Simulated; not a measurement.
**Mg$_{3}$SiO$_{3}$: geometry relaxation (part 1 of 4)**

- system: Mg$_{3}$SiO$_{3}$ (slab, 7 atoms in the cell)
- method: DFT PBE, scalar-relativistic, plane waves, PAW, PAW set soft_1, spin-polarised

The structure derives from an entry of the Crystallography Open Database. The input holds or restrains some coordinates. Forces given for the steps count only the free coordinates. Figures and captions count atoms from 1; the log counts them from 0 in places.

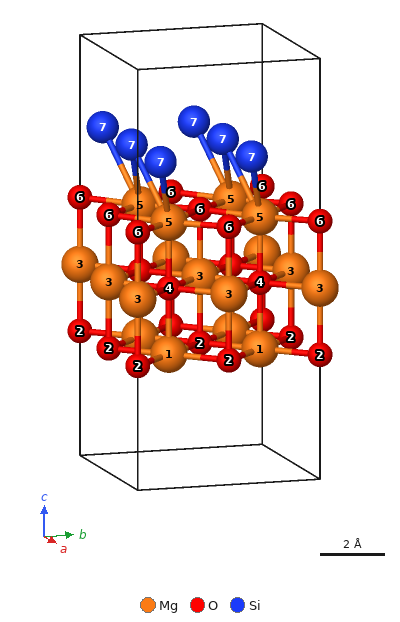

The structure as given in the input (ball-and-stick view of the 2 × 2 repeat of the cell, with the vacuum cut short, seen slightly off an axis; atoms are numbered from 1 in the order of the input). An atom can appear more than once, as a periodic image.

**Input**
```yaml
crystal:
  lattice:
    - [3.0085896295, 0.0, 0.0]
    - [0.0, 3.0085896295, 0.0]
    - [0.0, 0.0, 19.7799623107]
  atoms:
    - { symbol: Mg, position: [0.5, 0.5, 0.2022248545] }
    - { symbol: O, position: [0.0, 0.0, 0.2022248545] }
    - { symbol: Mg, position: [0.0, 0.0, 0.3100331116] }
    - { symbol: O, position: [0.5, 0.5, 0.3095409235] }
    - { symbol: Mg, position: [0.5, 0.5, 0.4161289118] }
    - { symbol: O, position: [0.0, 0.0, 0.4186035434] }
    - { symbol: Si, position: [0.0, 0.25, 0.5300490401], spin: 2.0 }
basis:
  ecutwfc: 420
kpoints:
  mp_grid: { grid: [9, 9, 1] }
hamiltonian:
  xc: pbe
  pseudopotentials: { kind: paw, paw: { folder: soft_1 } }
scf:
  occupations: { method: gaussian, width: 0.05 }
output:
  forces: true
  eigenvalues: true
  populations: true
  write_density: true
  write_potential: true
  elf: true
  volumetric_format: npy
magnetization:
  spin_polarized: true
relax:
  adjacent_minimum: "off"
  f_tol: 0.025
  max_steps: 16
  constraints: [{ sites: [0, 1, 2, 3, 4, 5] }, { sites: [6], fix: xy }]
efield:
  axis: 3
  dipole_correction: true
  ramp_width: 0.04
```

Hardware: 2 threads of Arm Neoverse N1, 98 GiB of memory available, shared host.

Launch command:
```bash
dft run input.yaml --threads 2 --pin off --max-ram 6144MiB --backend cpu --events-out ev --progress --plain --runs-dir out
```

**Log**
```
Engine: dft, aarch64-unknown-linux-gnu
Pseudopotentials: kind: paw
Pseudopotential: Mg, paw, valence charge 10, recommended cutoff 420 eV (normal), [file]
Pseudopotential: O, paw, valence charge 6, recommended cutoff 420 eV (normal), [file]
Pseudopotential: Si, paw, valence charge 4, recommended cutoff 420 eV (normal), [file]
Functional definition: PBE
  parameter kappa = 0.804
  parameter beta = 0.06672455060314922
  exchange = pbe_x(kappa = kappa, mu = beta*pi^2/3)
  correlation = pbe_c(beta = beta)
Crystal: 7 atoms, lattice volume = 179.041 Å³
Basis set: ecut = 420 eV, 3443 PW (Γ), exchange–correlation on 48×48×270 points (8 copies of the dense FFT grid, shifted against one another)
Bands: 34, of which v1, the nominal top of the filled ones, is band 26 counted from 1 (25 counted from 0)
Symmetry: 2 space group operations
k-points: 25 of 81 (time reversal used)
Non-local potential: Mg, projectors of the file, l = 0: 3, l = 1: 2, l = 2: 1
Non-local potential: O, projectors of the file, l = 0: 2, l = 1: 2, l = 2: 1
Non-local potential: Si, projectors of the file, l = 0: 2, l = 1: 2, l = 2: 1
PAW form: soft (Blöchl's): semilocal exchange-correlation on the pseudo side does not see the compensation charge
PAW one-centre angular grid: Mg, 110 points (default); XC on 64 Gauss nodes
PAW one-centre angular grid: O, 110 points (default); XC on 64 Gauss nodes
PAW one-centre angular grid: Si, 110 points (default); XC on 64 Gauss nodes
Initial density: superposition of atomic densities (neutral atoms: chi_scale 0, normalization atom)
Starting moments: Σ|m| = 2 μB on 1 of 7 sites
Initial wavefunctions: pseudopotential atomic-orbital guess
Functional: x = pbe(κ = 0.804, μ = 0.2195149727645171), c = pbe(β = 0.06672455060314922)
SCF iter   1: F=—  HF=-8120.313042 eV  |F-HF|=—  |Δ(HF+E_count)|=         —  Δρ=5.10e-2 (↑5.10e-2 ↓4.98e-2)  dr2=2.06e1  dr2_m=2.28e-1  M=0.622 μB ∫|m|=0.644 μB  β_m=0.30  ethr=3.10e-3  p=-0.000 e·Å  D=-3.95e-6 V/Å  ΔV_dip=0.00 eV  dr2_dipole=5.72e-2  V_vac-E_F(+/−)=5.73/5.73 eV  ⟨swp⟩=10.4  Hψ=9309  notcnv=0  defer=6
efield: sawtooth ramp at fractional position 0.8461 (placed from the atoms, in the widest stretch of the axis that holds none; the zero of the levels goes with the place), width 0.0400; the density the first Hamiltonian is built on has a dipole p = -0.000 e·Å; the dipole correction subtracts the counter field D = -3.95e-6 V/Å, which shifts the + side's vacuum level by +0.00 eV against the − side's; the planar-averaged density in the ramp window peaks in size at 1.0e-5 e/Å³
preconditioner: auto → Resta (q_TF=auto, 2.220 Å⁻¹)  ε∞=2.3  [insulator: Δε(μ)=0.070 eV  Ē_g=11.563 eV  σ=0.050 eV  W_gap=0.51  n_scr=32 (ndim 8)  ℏωp=13.0 eV  f_vac=0.482  D(μ)=2.31/eV (n_scr^D=8)  ε∞_Penn≈2.3  vacuum switching on, ρ_ref=9.7e-3 e/Å³]
spin=Collinear: Resta preconditioning applied to the charge; magnetization (m = ρ↑ − ρ↓) channel mixes plain (no charge-response kernel on spin).
SCF iter   2: F=—  HF=-8115.658789 eV  |F-HF|=—  |Δ(HF+E_count)|=    4.65e0  Δρ=1.84e-2 (↑1.83e-2 ↓1.84e-2)  dr2=2.53e0  dr2_m=1.56e-1  M=0.400 μB ∫|m|=0.434 μB  β_m=0.30  ethr=3.10e-3  p=0.027 e·Å  D=2.74e-2 V/Å  ΔV_dip=-0.54 eV  dr2_dipole=9.97e-2  V_vac-E_F(+/−)=4.64/5.19 eV  ⟨swp⟩=3.2  Hψ=3418  notcnv=0  defer=130  κ⁻¹=1.0e0(r=1)
SCF iter   3: F=—  HF=-8115.250783 eV  |F-HF|=—  |Δ(HF+E_count)|=   4.08e-1  Δρ=1.30e-2 (↑1.28e-2 ↓1.30e-2)  dr2=5.91e-1  dr2_m=9.90e-2  M=0.297 μB ∫|m|=0.322 μB  β_m=0.30  ethr=3.10e-3  p=-0.062 e·Å  D=-6.24e-2 V/Å  ΔV_dip=1.23 eV  dr2_dipole=2.48e-2  V_vac-E_F(+/−)=4.61/3.37 eV  ⟨swp⟩=2.7  Hψ=2802  notcnv=0  defer=119  κ⁻¹=3.4e-2(r=2)
SCF iter   4: F=—  HF=-8115.250664 eV  |F-HF|=—  |Δ(HF+E_count)|=   1.19e-4  Δρ=7.99e-3 (↑7.93e-3 ↓7.99e-3)  dr2=1.41e-1  dr2_m=5.11e-2  M=0.294 μB ∫|m|=0.309 μB  β_m=0.30  ethr=1.14e-3  p=-0.127 e·Å  D=-1.28e-1 V/Å  ΔV_dip=2.54 eV  dr2_dipole=5.51e-4  V_vac-E_F(+/−)=4.59/2.05 eV  ⟨swp⟩=3.6  Hψ=2454  notcnv=0  defer=133  κ⁻¹=3.5e-3(r=3)
SCF iter   5: F=—  HF=-8115.293246 eV  |F-HF|=—  |Δ(HF+E_count)|=   4.26e-2  Δρ=4.55e-3 (↑4.55e-3 ↓4.47e-3)  dr2=1.00e-2  dr2_m=3.08e-2  M=0.242 μB ∫|m|=0.252 μB  β_m=0.30  ethr=2.72e-4  p=-0.135 e·Å  D=-1.36e-1 V/Å  ΔV_dip=2.69 eV  dr2_dipole=6.96e-8  V_vac-E_F(+/−)=4.34/1.65 eV  ⟨swp⟩=3.8  Hψ=2588  notcnv=0  defer=135  κ⁻¹=6.8e-4(r=4)
SCF iter   6: F=—  HF=-8115.327980 eV  |F-HF|=—  |Δ(HF+E_count)|=   3.47e-2  Δρ=3.56e-3 (↑3.56e-3 ↓3.31e-3)  dr2=2.89e-3  dr2_m=1.87e-2  M=0.202 μB ∫|m|=0.209 μB  β_m=0.30  ethr=1.93e-5  p=-0.138 e·Å  D=-1.40e-1 V/Å  ΔV_dip=2.76 eV  dr2_dipole=2.83e-5  V_vac-E_F(+/−)=4.34/1.58 eV  ⟨swp⟩=2.4  Hψ=2730  notcnv=0  defer=132  κ⁻¹=5.4e-5(r=5)
SCF iter   7: F=—  HF=-8115.348024 eV  |F-HF|=—  |Δ(HF+E_count)|=   2.00e-2  Δρ=2.62e-3 (↑2.62e-3 ↓2.57e-3)  dr2=9.86e-4  dr2_m=1.09e-2  M=0.174 μB ∫|m|=0.181 μB  β_m=0.47  ethr=5.56e-6  p=-0.137 e·Å  D=-1.38e-1 V/Å  ΔV_dip=2.73 eV  dr2_dipole=5.47e-4  V_vac-E_F(+/−)=4.36/1.63 eV  ⟨swp⟩=2.2  Hψ=2372  notcnv=0  defer=132
Mixer restart at iter 7: flushing history
spin-set hold released at iteration 7 (site moments contracting): the magnetisation degrees of freedom join the quasi-Newton model from the next iteration; the mixer history was flushed
SCF iter   8: F=—  HF=-8115.365539 eV  |F-HF|=—  |Δ(HF+E_count)|=   1.75e-2  Δρ=2.05e-3 (↑2.05e-3 ↓1.88e-3)  dr2=1.49e-3  dr2_m=6.16e-3  M=0.096 μB ∫|m|=0.103 μB  β_m=0.40  ethr=1.90e-6  p=-0.141 e·Å  D=-1.43e-1 V/Å  ΔV_dip=2.83 eV  dr2_dipole=1.55e-6  V_vac-E_F(+/−)=4.38/1.56 eV  ⟨swp⟩=2.5  Hψ=2230  notcnv=0  defer=133  κ⁻¹=1.0e0(r=1)
density mixer auto → broyden: no gap read (density of states about μ 0.40 of a free-electron gas's, 32 screened modes)
SCF iter   9: F=—  HF=-8115.377163 eV  |F-HF|=—  |Δ(HF+E_count)|=   1.16e-2  Δρ=1.49e-3 (↑1.49e-3 ↓1.41e-3)  dr2=1.16e-3  dr2_m=3.31e-3  M=0.025 μB ∫|m|=0.047 μB  β_m=0.30  ethr=1.90e-6  p=-0.141 e·Å  D=-1.43e-1 V/Å  ΔV_dip=2.83 eV  dr2_dipole=1.09e-4  V_vac-E_F(+/−)=4.40/1.57 eV  ⟨swp⟩=2.4  Hψ=2477  notcnv=0  defer=128  κ⁻¹=3.5e-1(r=2)
SCF iter  10: F=—  HF=-8115.385545 eV  |F-HF|=—  |Δ(HF+E_count)|=   8.38e-3  Δρ=3.54e-4 (↑2.84e-4 ↓3.54e-4)  dr2=1.94e-4  dr2_m=1.43e-4  M=0.000 μB ∫|m|=0.021 μB  β_m=1.20  ethr=1.90e-6  p=-0.146 e·Å  D=-1.48e-1 V/Å  ΔV_dip=2.92 eV  dr2_dipole=3.57e-5  V_vac-E_F(+/−)=4.47/1.55 eV  ⟨swp⟩=3.0  Hψ=2697  notcnv=0  defer=124  κ⁻¹=1.0e-1(r=3)
SCF iter  11: F=—  HF=-8115.385725 eV  |F-HF|=—  |Δ(HF+E_count)|=   1.80e-4  Δρ=3.71e-4 (↑3.54e-4 ↓3.71e-4)  dr2=1.63e-4  dr2_m=1.99e-4  M=0.001 μB ∫|m|=0.013 μB  β_m=1.20  ethr=3.74e-7  p=-0.147 e·Å  D=-1.49e-1 V/Å  ΔV_dip=2.94 eV  dr2_dipole=8.76e-7  V_vac-E_F(+/−)=4.48/1.54 eV  ⟨swp⟩=3.1  Hψ=2746  notcnv=0  defer=120  κ⁻¹=1.9e-2(r=4)
SCF iter  12: F=—  HF=-8115.386089 eV  |F-HF|=—  |Δ(HF+E_count)|=   3.65e-4  Δρ=1.85e-4 (↑1.79e-4 ↓1.85e-4)  dr2=4.38e-5  dr2_m=4.96e-5  M=0.000 μB ∫|m|=0.006 μB  β_m=1.14  ethr=3.14e-7  p=-0.148 e·Å  D=-1.50e-1 V/Å  ΔV_dip=2.96 eV  dr2_dipole=2.14e-7  V_vac-E_F(+/−)=4.50/1.54 eV  ⟨swp⟩=2.6  Hψ=2259  notcnv=0  defer=120  κ⁻¹=9.7e-4(r=5)
SCF iter  13: F=—  HF=-8115.386205 eV  |F-HF|=—  |Δ(HF+E_count)|=   1.15e-4  Δρ=5.25e-5 (↑4.63e-5 ↓5.25e-5)  dr2=4.19e-6  dr2_m=3.24e-6  M=-0.000 μB ∫|m|=0.002 μB  β_m=1.20  ethr=3.00e-8  p=-0.149 e·Å  D=-1.51e-1 V/Å  ΔV_dip=2.99 eV  dr2_dipole=6.59e-8  V_vac-E_F(+/−)=4.52/1.53 eV  ⟨swp⟩=25.2  Hψ=20504  notcnv=0  κ⁻¹=3.6e-4(r=6)
SCF iter  14: F=—  HF=-8115.386204 eV  |F-HF|=—  |Δ(HF+E_count)|=   8.03e-7  Δρ=5.23e-5 (↑4.68e-5 ↓5.23e-5)  dr2=2.79e-6  dr2_m=3.60e-6  M=-0.000 μB ∫|m|=0.002 μB  β_m=0.30  ethr=8.07e-9  p=-0.149 e·Å  D=-1.51e-1 V/Å  ΔV_dip=2.99 eV  dr2_dipole=1.46e-8  V_vac-E_F(+/−)=4.52/1.53 eV  ⟨swp⟩=14.1  Hψ=13058  notcnv=0  κ⁻¹=5.3e-5(r=7)
SCF iter  15: F=—  HF=-8115.386212 eV  |F-HF|=—  |Δ(HF+E_count)|=   8.30e-6  Δρ=8.49e-6 (↑7.76e-6 ↓8.49e-6)  dr2=2.62e-7  dr2_m=7.72e-8  M=0.000 μB ∫|m|=0.001 μB  β_m=1.20  ethr=5.36e-9  p=-0.149 e·Å  D=-1.51e-1 V/Å  ΔV_dip=2.98 eV  dr2_dipole=1.07e-7  V_vac-E_F(+/−)=4.52/1.53 eV  ⟨swp⟩=15.4  Hψ=14510  notcnv=0  κ⁻¹=5.2e-6(r=8)
SCF iter  16: F=—  HF=-8115.386212 eV  |F-HF|=—  |Δ(HF+E_count)|=   2.74e-7  Δρ=1.53e-5 (↑1.31e-5 ↓1.53e-5)  dr2=1.81e-7  dr2_m=3.05e-7  M=-0.000 μB ∫|m|=0.001 μB  β_m=1.20  ethr=5.03e-10  p=-0.150 e·Å  D=-1.51e-1 V/Å  ΔV_dip=2.99 eV  dr2_dipole=4.00e-8  V_vac-E_F(+/−)=4.52/1.53 eV  ⟨swp⟩=13.8  Hψ=13055  notcnv=0  κ⁻¹=4.4e-6(r=8)
SCF iter  17: F=—  HF=-8115.386213 eV  |F-HF|=—  |Δ(HF+E_count)|=   5.62e-7  Δρ=8.12e-6 (↑7.08e-6 ↓8.12e-6)  dr2=4.51e-8  dr2_m=8.85e-8  M=-0.000 μB ∫|m|=0.000 μB  β_m=0.30  ethr=3.48e-10  p=-0.150 e·Å  D=-1.51e-1 V/Å  ΔV_dip=2.99 eV  dr2_dipole=7.33e-9  V_vac-E_F(+/−)=4.52/1.53 eV  ⟨swp⟩=12.0  Hψ=12086  notcnv=0  κ⁻¹=5.0e-6(r=8)
SCF iter  18: F=-8115.386213 eV  HF=-8115.386213 eV  |F-HF|=1.37e-9  |Δ(HF+E_count)|=   2.22e-7  Δρ=7.55e-7 (↑7.55e-7 ↓6.16e-7)  dr2=6.77e-10  dr2_m=5.64e-10  M=-0.000 μB ∫|m|=0.000 μB  ethr=8.68e-11  p=-0.149 e·Å  D=-1.51e-1 V/Å  ΔV_dip=2.99 eV  dr2_dipole=7.88e-11  V_vac-E_F(+/−)=4.52/1.53 eV  ⟨swp⟩=11.9  Hψ=12059  notcnv=0
WARN: the starting moments were not kept: the SCF closed with an absolute magnetisation of 3.1e-5 μB, where they sum to 2 μB in size (1 site). That is at most 0.1 of that sum. Measured as dr2_m measures the in/out step, that magnetisation stands 1.0e-10 eV from none, at or under the dr2_threshold of 1.6e-5 eV: it is no larger than a step whose dr2_m would equal this threshold. The system may hold no moment; this SCF shows only that its start led to no more than that. To try another start: raise the starting moments (crystal.atoms[].spin, magnetization.per_species, magnetization.initial_magnetization, or on a non-collinear deck that types none of these the spinor_matrix: blocks that start its atoms; where the total moment is fixed, keep their sum and leave initial_magnetization as it is; typed ones take the place of any that the run laid by itself, positive ones on a crystal's lanthanoids without a Hubbard term where scf.initial_density.shell_occupations: [] is typed) or, if the notice of its spin-set hold's release reads "site moments contracting" or "site moments show no strong build", lengthen the hold (scf.mixing.spin_hold: { on: { confirm: 4 } }). Each may lead to a state that holds a moment. A second SCF, from the converged charge density, with the starting moments and any scf.initial_density.shell_occupations laid on it anew, would have followed, and was not run: the deck does not ask for one (magnetization.retry_lost_moments is false, the default). To let it run, set magnetization.retry_lost_moments: true and run the deck again, where that key's refused combinations let it; where memory then withholds it, that run's warning says so.
SCF 1 converged in 18 iterations: F = -8115.386213 eV  dr2 = 6.77e-10
  greatest PAW one-centre occupation: 1.000 electrons in one spin orbital (limit 2), on the Mg atom at site 2 (counted from 0), in its partial waves of l = 0
relax step   1: F+E_penalty+E_count = -8115.38621289 eV  Δ(F+E_penalty+E_count) = +0.000e0 eV  max|allowed force component| = 5.020e-1 eV/Å  Δτ_max = 0.0000 Å  (18 SCF iters, dr2 threshold 1.56e-5 eV, accepted)
Initial density: handed on by an earlier stage of this run
Starting moments: Σ|m| = 2 μB on 1 of 7 sites; this step starts from the density that it was given
Initial wavefunctions: those handed on with the density
iter 1 solved again at ethr=2.48e-5 eV; its pass at ethr=3.10e-3 eV (dr2=1.29e-2 eV) is discarded
```

Timing: the PBE relaxation behind this (7 atoms in its input) took 4.1 min (wall time) on 2 threads of Arm Neoverse N1. The machine was shared, so the time is rough. The program was a development build.
